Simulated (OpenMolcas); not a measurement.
V²⁺: multiconfigurational calculation

System: V²⁺, among 6 point charges of −2.2 e at 1.85 Å, tetragonal octahedron (D4h), axial distortion 0.93, whose field is part of the energies.
Method: state-averaged CASSCF, active space 3 electrons in the shell 3d, basis ANO-RCC-VDZP, DKH2 scalar Hamiltonian, spin-orbit coupling by RASSI with atomic mean-field integrals (OpenMolcas).

### Input
```
&GATEWAY
Coord
1

V 0.0 0.0 0.0
Basis=ANO-RCC-VDZP
Group=XYZ
NoMove
AngMom=0.0 0.0 0.0
AMFI
XField
3 Angstrom 0
1.850000 0.000000 0.000000 -2.200000
0.000000 1.850000 0.000000 -2.200000
0.000000 0.000000 1.720500 -2.200000
&SEWARD
&RASSCF
FileOrb=start.orb
Symmetry=1
Spin=4
nActEl=3 0 0
Inactive=3 6
Ras2=5 0
CIRoot=10 10 1
SDav=10
CIMx=300
Iter=120 100
PrWF=0.3
OrbListing=Nothing
MaxOrb=0
SupSym
1
10 4 5 6 7 8 11 12 13 14 15
0
>>> COPY $Project.JobIph JOB001
&RASSCF
FileOrb=start.orb
Symmetry=1
Spin=2
nActEl=3 0 0
Inactive=3 6
Ras2=5 0
CIRoot=40 40 1
SDav=40
CIMx=300
Iter=120 100
PrWF=0.3
OrbListing=Nothing
MaxOrb=0
SupSym
1
10 4 5 6 7 8 11 12 13 14 15
0
>>> COPY $Project.JobIph JOB002
&RASSI
NrOfJobIphs=2 10 40
1 2 3 4 5 6 7 8 9 10
1 2 3 4 5 6 7 8 9 10 11 12 13 14 15 16 17 18 19 20 21 22 23 24 25 26 27
28 29 30 31 32 33 34 35 36 37 38 39 40
IphNames
JOB001
JOB002
EJob
SpinOrbit
DIPRint=1.0
SOCoupling=1000.0
Subsets=2
Property=9
'ANGMOM' 1 'ANGMOM' 2 'ANGMOM' 3 'MLTPL  1' 1 'MLTPL  1' 2 'MLTPL  1' 3
'AMFI' 1 'AMFI' 2 'AMFI' 3
SOProperty=3
'ANGMOM' 1 'ANGMOM' 2 'ANGMOM' 3
```

The file start.orb holds starting orbitals from an earlier step. A driver script formed the levels outside the program, from RASSI's spin-orbit matrix and the active-space energies, averaged over the components of each term or state.

Hardware: 1 thread of Arm Neoverse V1, 24 GiB of memory available, shared host.

Command:
```bash
OMP_NUM_THREADS=1 MOLCAS_MEM=1689 MOLCAS_PROJECT=a pymolcas a.inp > a.log  # once for each step of the input, in one work folder
```

### Log (extracts)
```
--- SEWARD ---
Basis set label: V.ANO-RCC...5S4P2D1F.

      Electronic valence basis set:
      ------------------
      Associated Effective Charge  23.000000 au
      Associated Actual Charge     23.000000 au
      Nuclear Model: Point charge

      Shell  nPrim  nBasis  Cartesian Spherical Contaminant
         s      21       5        X
         p      15       4        X
         d      10       2                 X
         f       6       1                 X
                  Relativistic Douglas-Kroll-Hess integrals:
                    - DKH order of Hamiltonian: 2
                    - DKH order of Properties : 0
                  Atomic mean-field integrals
--- RASSCF ---
Wave function specifications:
      -----------------------------

      Number of closed shell electrons          18
      Number of electrons in active shells       3
      Max number of holes in RAS1 space          0
      Max nr of electrons in RAS3 space          0
      Number of inactive orbitals                9
      Number of active orbitals                  5
      Number of secondary orbitals              20
      Spin quantum number                      1.5
      State symmetry                             1
Orbital specifications:
      -----------------------

      Symmetry species                           1   2
                                                ag  au
      Frozen orbitals                            0   0
      Inactive orbitals                          3   6
      Active orbitals                            5   0
      RAS1 orbitals                              0   0
      RAS2 orbitals                              5   0
      RAS3 orbitals                              0   0
      Secondary orbitals                         7  13
      Deleted orbitals                           0   0
      Number of basis functions                 15  19
      Number of CSFs                            10
      Number of root(s) required                10
      Iter CI   SX   CI       RASSCF       Energy    max ROT     max BLB   max BLB  Level Ln srch  Step   QN
          iter iter root      energy       change     param      element    value   shift minimum  type update
 Nr of preliminary CI iterations:   1
        1   1    7    0  -955.15588676    0.00E+00  -1.75E-01*   6  12 2 -1.43E-01*  0.19   0.00    SX    NO
        2   1    7    0  -955.19340889   -3.75E-02*  8.22E-02    4  10 2  5.32E-02*  0.22   0.00    SX    NO
        3   1    7    0  -955.19952065   -6.11E-03* -3.18E-02    6  12 2 -4.15E-02*  0.15   0.00    SX    NO
        4   1    7    0  -955.20057183   -1.05E-03*  2.03E-02    4  10 2  1.86E-02*  0.17   0.00    SX    NO
        5   1    6    0  -955.20086790   -2.96E-04* -5.24E-03    6  12 2 -1.40E-02*  0.16   0.64    QN   YES
        6   1    5    0  -955.20101940   -1.52E-04*  5.63E-04    6  12 2 -1.06E-03*  0.16   1.04    QN   YES
        7   1    4    0  -955.20102084   -1.43E-06*  3.14E-04    6  12 2 -1.83E-04*  0.16   1.33    QN   YES
        8   1    4    0  -955.20102097   -1.26E-07*  1.15E-05    3  12 2 -6.28E-06   0.16   1.02    QN   YES
        9   1    3    0  -955.20102097   -2.98E-10   2.08E-06    4   7 2  9.44E-07   0.16   1.10    QN   YES
      Convergence after  9 iterations
       10   1    3    0  -955.20102097   -5.00E-12   2.08E-06    5   8 2  1.93E-07   0.16   1.10    QN   YES
      Natural orbitals and occupation numbers for root  1
      sym 1:   1.000000   1.000000  -0.000000   1.000000   0.000000
      Natural orbitals and occupation numbers for root  2
      sym 1:  -0.000000   1.000000  -0.000000   1.000000   1.000000
      Natural orbitals and occupation numbers for root  3
      sym 1:   1.000000   0.933102   0.933102   0.066898   0.066898
::    RASSCF root number  1 Total energy:   -955.29650361
::    RASSCF root number  2 Total energy:   -955.24070043
::    RASSCF root number  3 Total energy:   -955.23974730
::    RASSCF root number  4 Total energy:   -955.23974730
::    RASSCF root number  5 Total energy:   -955.20458672
::    RASSCF root number  6 Total energy:   -955.20458672
::    RASSCF root number  7 Total energy:   -955.18309204
::    RASSCF root number  8 Total energy:   -955.13825300
::    RASSCF root number  9 Total energy:   -955.13149627
::    RASSCF root number 10 Total energy:   -955.13149627
--- RASSCF ---
Wave function specifications:
      -----------------------------

      Number of closed shell electrons          18
      Number of electrons in active shells       3
      Max number of holes in RAS1 space          0
      Max nr of electrons in RAS3 space          0
      Number of inactive orbitals                9
      Number of active orbitals                  5
      Number of secondary orbitals              20
      Spin quantum number                      0.5
      State symmetry                             1
Orbital specifications:
      -----------------------

      Symmetry species                           1   2
                                                ag  au
      Frozen orbitals                            0   0
      Inactive orbitals                          3   6
      Active orbitals                            5   0
      RAS1 orbitals                              0   0
      RAS2 orbitals                              5   0
      RAS3 orbitals                              0   0
      Secondary orbitals                         7  13
      Deleted orbitals                           0   0
      Number of basis functions                 15  19
      Number of CSFs                            40
      Number of root(s) required                40
      Iter CI   SX   CI       RASSCF       Energy    max ROT     max BLB   max BLB  Level Ln srch  Step   QN
          iter iter root      energy       change     param      element    value   shift minimum  type update
 Nr of preliminary CI iterations:   1
        1   1    4    0  -955.11271578    0.00E+00   3.02E-02    8  15 1 -1.33E-02*  0.12   0.00    SX    NO
        2   1    7    0  -955.11360264   -8.87E-04* -1.19E-02    5  11 2 -2.08E-02*  0.10   0.00    SX    NO
        3   1    7    0  -955.11374071   -1.38E-04*  9.95E-03    4  10 2  1.10E-02*  0.11   0.00    SX    NO
        4   1    6    0  -955.11380628   -6.56E-05*  7.22E-03    4  10 2 -9.41E-03*  0.10   0.00    SX    NO
        5   1    6    0  -955.11384224   -3.60E-05* -3.07E-03    4  10 2  6.89E-03*  0.11   0.57    LS   YES
        6   1    4    0  -955.11389128   -4.90E-05*  9.90E-05    4   7 2  5.34E-05   0.11   1.02    QN   YES
        7   1    4    0  -955.11389132   -3.89E-08*  1.90E-05    5  11 2 -3.46E-05   0.11   1.19    QN   YES
        8   1    3    0  -955.11389132   -1.77E-09  -9.54E-07    4  10 2 -3.21E-06   0.11   1.04    QN   YES
      Convergence after  8 iterations
        9   1    3    0  -955.11389132   -1.02E-11  -9.54E-07    5   8 2  1.93E-07   0.11   1.04    QN   YES
      Natural orbitals and occupation numbers for root  1
      sym 1:   0.337360   1.653136   0.037460   0.971073   0.000970
      Natural orbitals and occupation numbers for root  2
      sym 1:   0.971073   1.653136   0.037460   0.337360   0.000970
      Natural orbitals and occupation numbers for root  3
      sym 1:   0.958543   1.027773   0.004842   0.958543   0.050300
::    RASSCF root number  1 Total energy:   -955.23476149
::    RASSCF root number  2 Total energy:   -955.23476149
::    RASSCF root number  3 Total energy:   -955.23409699
::    RASSCF root number  4 Total energy:   -955.23229248
::    RASSCF root number  5 Total energy:   -955.22937819
::    RASSCF root number  6 Total energy:   -955.20264206
::    RASSCF root number  7 Total energy:   -955.20183598
::    RASSCF root number  8 Total energy:   -955.20183598
::    RASSCF root number  9 Total energy:   -955.18575168
::    RASSCF root number 10 Total energy:   -955.17845186
::    RASSCF root number 11 Total energy:   -955.17845186
::    RASSCF root number 12 Total energy:   -955.17076418
::    RASSCF root number 13 Total energy:   -955.16948468
::    RASSCF root number 14 Total energy:   -955.16819915
::    RASSCF root number 15 Total energy:   -955.16435529
::    RASSCF root number 16 Total energy:   -955.16070761
::    RASSCF root number 17 Total energy:   -955.16070761
::    RASSCF root number 18 Total energy:   -955.14543804
::    RASSCF root number 19 Total energy:   -955.14543804
::    RASSCF root number 20 Total energy:   -955.11887531
::    RASSCF root number 21 Total energy:   -955.11887531
::    RASSCF root number 22 Total energy:   -955.11860391
::    RASSCF root number 23 Total energy:   -955.11287436
::    RASSCF root number 24 Total energy:   -955.09480733
::    RASSCF root number 25 Total energy:   -955.09447753
::    RASSCF root number 26 Total energy:   -955.08102566
::    RASSCF root number 27 Total energy:   -955.08102566
::    RASSCF root number 28 Total energy:   -955.07337617
::    RASSCF root number 29 Total energy:   -955.07023332
::    RASSCF root number 30 Total energy:   -955.07023332
--- RASSI ---
SPIN-FREE ENERGIES:
  (Shifted by EMIN (a.u.) =       -955.2965036089)

 SF State       Relative EMIN(au)   Rel lowest level(eV)    D:o, cm**(-1)      L_eff

     1             0.0000000000        0.0000000000              0.0000         2.9
     2             0.0558031755        1.5184817614          12247.3814         2.9
     3             0.0567563128        1.5444179504          12456.5708         2.8
     4             0.0567563128        1.5444179504          12456.5708         2.8
    11             0.0617421227        1.6800887498          13550.8296         3.8
    12             0.0617421227        1.6800887498          13550.8296         3.8
    13             0.0624066197        1.6981706331          13696.6699         3.8
    14             0.0642111336        1.7472739564          14092.7149         3.8
    15             0.0671254194        1.8265757139          14732.3267         3.9
     5             0.0919168892        2.5011859747          20173.4254         2.2
     6             0.0919168892        2.5011859747          20173.4254         2.2
    16             0.0938615466        2.5541027987          20600.2283         3.3
    17             0.0946676337        2.5760375459          20777.1440         3.6
    18             0.0946676337        2.5760375459          20777.1440         3.6
    19             0.1107519288        3.0137135125          24307.2387         3.9
     7             0.1134115645        3.0860858859          24890.9613         2.6
    20             0.1180517473        3.2123516940          25909.3637         4.3
    21             0.1180517473        3.2123516940          25909.3637         4.3
    22             0.1257394263        3.4215440948          27596.6142         3.6
    23             0.1270189314        3.4563612027          27877.4331         3.7
    24             0.1283044626        3.4913422890          28159.5746         4.2
    25             0.1321483188        3.5959389453          29003.2036         3.5
    26             0.1357959957        3.6951972908          29803.7761         3.7
    27             0.1357959957        3.6951972908          29803.7761         3.7
    28             0.1510655690        4.1107035464          33155.0601         3.5
    29             0.1510655690        4.1107035464          33155.0601         3.5
     8             0.1582506043        4.3062183161          34731.9930         1.5
     9             0.1650073380        4.4900784089          36214.9247         2.1
    10             0.1650073380        4.4900784089          36214.9247         2.1
    30             0.1776282943        4.8335121245          38984.9044         2.7
    31             0.1776282943        4.8335121245          38984.9044         2.7
    32             0.1778996962        4.8408973473          39044.4703         3.8
    33             0.1836292510        4.9968064753          40301.9622         3.1
    34             0.2016962826        5.4884354499          44267.2173         4.5
    35             0.2020260741        5.4974095334          44339.5981         2.7
    36             0.2154779513        5.8634537590          47291.9439         4.3
    37             0.2154779513        5.8634537590          47291.9439         4.3
    38             0.2231274435        6.0716070474          48970.8134         2.5
    39             0.2262702921        6.1571283154          49660.5890         3.6
    40             0.2262702921        6.1571283154          49660.5890         3.6
Eigenvalues of complex Hamiltonian:
   -----------------------------------
  (Shifted by EMIN (a.u.) =       -955.2965036089)

 SO State       Relative EMIN(au)   Rel lowest level(eV)    D:o, cm**(-1)     J-value

     1            -0.0000254021        0.0000000000              0.0000         2.5
     2            -0.0000254021        0.0000000000              0.0000         2.5
     3            -0.0000251205        0.0000076644              0.0618         2.8
     4            -0.0000251205        0.0000076644              0.0618         2.8
     5             0.0556486643        1.5149685251          12219.0452         2.6
     6             0.0556486643        1.5149685251          12219.0452         2.6
     7             0.0557469749        1.5176436931          12240.6219         2.4
     8             0.0557469749        1.5176436931          12240.6219         2.4
     9             0.0565502325        1.5395014473          12416.9166         2.7
    10             0.0565502325        1.5395014473          12416.9166         2.7
    11             0.0566768480        1.5429468296          12444.7054         3.0
    12             0.0566768480        1.5429468296          12444.7054         3.0
    13             0.0567533732        1.5450291855          12461.5008         3.1
    14             0.0567533732        1.5450291855          12461.5008         3.1
    15             0.0568440326        1.5474961535          12481.3982         2.8
    16             0.0568440326        1.5474961535          12481.3982         2.8
    17             0.0615952457        1.6767832495          13524.1690         2.8
    18             0.0615952457        1.6767832495          13524.1690         2.8
    19             0.0618382515        1.6833957729          13577.5026         2.7
    20             0.0618382515        1.6833957729          13577.5026         2.7
    21             0.0626402539        1.7052193693          13753.5217         3.6
    22             0.0626402539        1.7052193693          13753.5217         3.6
    23             0.0642647021        1.7494228591          14110.0469         2.7
    24             0.0642647021        1.7494228591          14110.0469         2.7
    25             0.0671076123        1.8267823866          14733.9936         2.5
    26             0.0671076123        1.8267823866          14733.9936         2.5
    27             0.0913245492        2.4857588090          20048.9969         1.6
    28             0.0913245492        2.4857588090          20048.9969         1.6
    29             0.0917466871        2.4972457670          20141.6455         1.9
    30             0.0917466871        2.4972457670          20141.6455         1.9
    31             0.0920405652        2.5052425978          20206.1442         1.9
    32             0.0920405652        2.5052425978          20206.1442         1.9
    33             0.0923180300        2.5127927997          20267.0407         1.5
    34             0.0923180300        2.5127927997          20267.0407         1.5
    35             0.0939126324        2.5561841405          20617.0155         2.7
    36             0.0939126324        2.5561841405          20617.0155         2.7
    37             0.0947430784        2.5787817265          20799.2773         3.3
    38             0.0947430784        2.5787817265          20799.2773         3.3
    39             0.0947666678        2.5794236276          20804.4546         3.3
    40             0.0947666678        2.5794236276          20804.4546         3.3
    41             0.1106894229        3.0127038660          24299.0954         3.2
Weights of the five most important spin-orbit-free states for each spin-orbit state.

 SO State  Total energy (au)           Spin-free states, spin, and weights
 -------------------------------------------------------------------------------------------------------
    1        -0.000025       1 1.5  0.9996    2 1.5  0.0002    4 1.5  0.0001    3 1.5  0.0001   18 0.5  0.0000
    2        -0.000025       1 1.5  0.9996    2 1.5  0.0002    4 1.5  0.0001    3 1.5  0.0001   18 0.5  0.0000
    3        -0.000025       1 1.5  0.9996    3 1.5  0.0001    4 1.5  0.0001   16 0.5  0.0000    2 1.5  0.0000
    4        -0.000025       1 1.5  0.9996    3 1.5  0.0001    4 1.5  0.0001   16 0.5  0.0000    2 1.5  0.0000
    5         0.055649       2 1.5  0.9369    3 1.5  0.0279    4 1.5  0.0279   13 0.5  0.0070    5 1.5  0.0001
    6         0.055649       2 1.5  0.9369    4 1.5  0.0279    3 1.5  0.0279   13 0.5  0.0070    6 1.5  0.0001
    7         0.055747       2 1.5  0.9531    4 1.5  0.0230    3 1.5  0.0230    1 1.5  0.0002   14 0.5  0.0001
    8         0.055747       2 1.5  0.9531    4 1.5  0.0230    3 1.5  0.0230    1 1.5  0.0002   14 0.5  0.0001
    9         0.056550       4 1.5  0.4895    3 1.5  0.4895   14 0.5  0.0107    2 1.5  0.0078   12 0.5  0.0011
   10         0.056550       4 1.5  0.4895    3 1.5  0.4895   14 0.5  0.0107    2 1.5  0.0078   11 0.5  0.0011
   11         0.056677       4 1.5  0.4745    3 1.5  0.4745    2 1.5  0.0372   11 0.5  0.0066   12 0.5  0.0066
   12         0.056677       3 1.5  0.4745    4 1.5  0.4745    2 1.5  0.0372   12 0.5  0.0066   11 0.5  0.0066
```

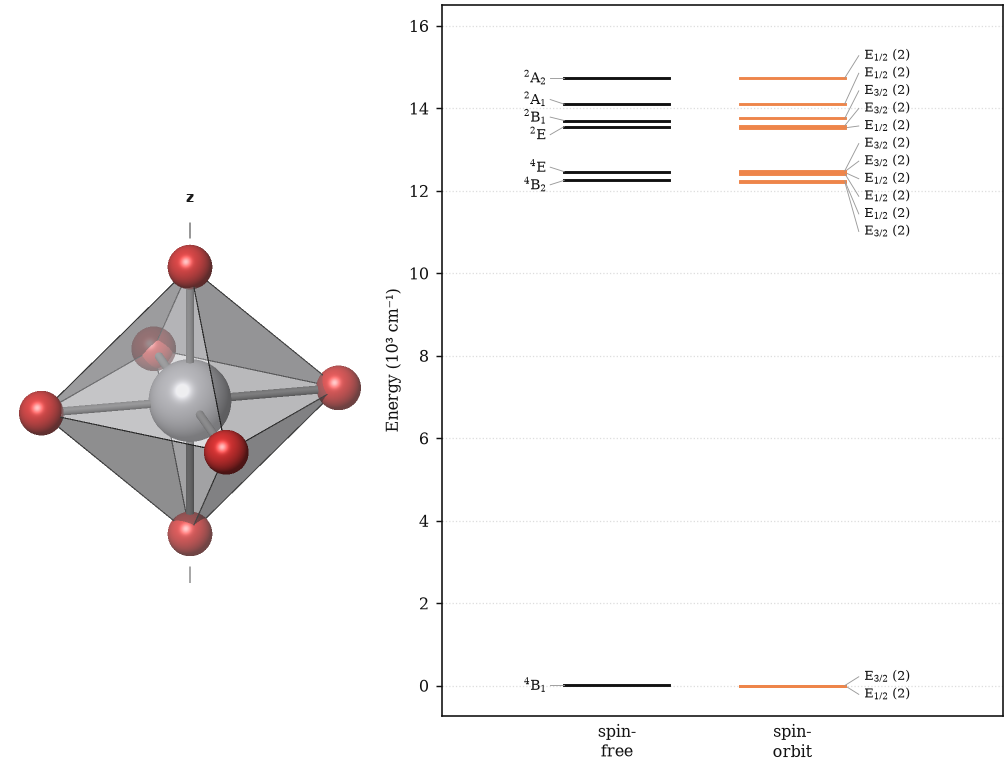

*V²⁺ (3d³) among 6 point charges of −2.2 e at 1.85 Å, arranged as: tetragonal octahedron (D4h), axial distortion 0.93, with its levels. Labels give the representation in O, Td, D4 or D3 as the site allows (double group for half-integer spin) where it could be assigned and, in brackets, the degeneracy; spin-free states, where drawn, share the zero of the spin-orbit levels.*

The ground level is E₁/₂, a Kramers doublet, 100 % from states of spin multiplicity 4. Its principal g values are 0.00, 0.00 and 5.91, easy-axis. The next level lies at 0.062 cm⁻¹ (E₃/₂). The lowest spin-free state is ⁴B₁, from the free-ion F term; of the same spin there follow at 12,200 cm⁻¹ (⁴B₂) and 12,500 cm⁻¹ (⁴E) above it.

### Key numbers

- outcome: converged
- energy of the lowest spin-free term: −955.29650 hartree
- energy of the lowest spin-orbit level: −955.29653 hartree
- largest spread among components of a term: 0.0 cm⁻¹
- wall time: 11 s

### Remarks

Without dynamic correlation the splittings between terms come out too large, often by 20 to 50 %. To bear in mind: point charges lack covalency, field too small at true ligand charges.
